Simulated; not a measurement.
# Dielectric function of MgI₂

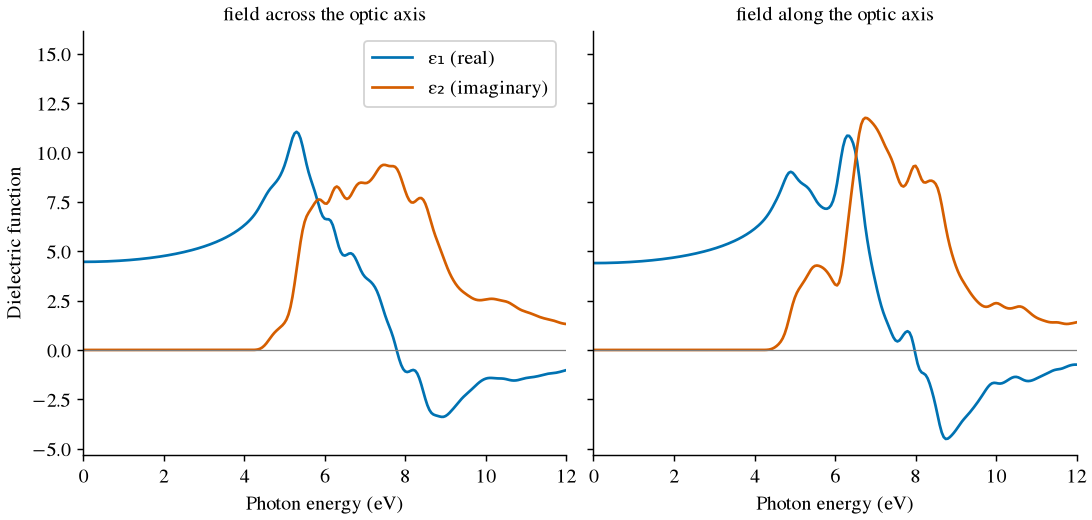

MgI₂, trigonal, space group P3̄m1 (No. 164), with a = 4.140 Å and c = 6.880 Å. The program computed the response with r²SCAN, for independent particles, on a mesh of 9 × 9 × 4 k-points, with Gaussian lines of 0.25 eV full width.

With the ions held still, the dielectric constant at zero frequency is 4.46 with the field across the optic axis; its root, 2.11, is the refractive index between the lattice vibrations and the gap. ε₂ is largest at 7.5 eV, where it reaches 9.37, with a further clear peak at 6.3 eV. ε₁ turns negative at 7.8 eV. With the field along the optic axis, ε₁ starts from 4.40 (an index of 2.10). ε₂ is largest at 6.8 eV, where it reaches 11.8, with further clear peaks at 5.6 and 8.0 eV. ε₁ turns negative at 8.0 eV. The smallest vertical gap on the mesh is 4.46 eV.

Weak waves in the curves can still stem from the k-mesh. Excitons are missing, so measured absorption is stronger near its onset. Local fields are left out too. The smallest gap of all, 4.12 eV on the mesh, is indirect; the weak absorption that sets in there needs phonons and is missing here. r²SCAN as a rule gives too small gaps, so direct absorption probably starts at a higher energy in the real crystal. Spin–orbit coupling, sizeable for I, isn't included.

Run time: 67 s on 4 threads of Arm Neoverse V1, shared host (SCF and optical response, r2SCAN, MgI2, 3 atoms, k-mesh 6×6×4, cutoff 500 eV, dense mesh 9×9×4).
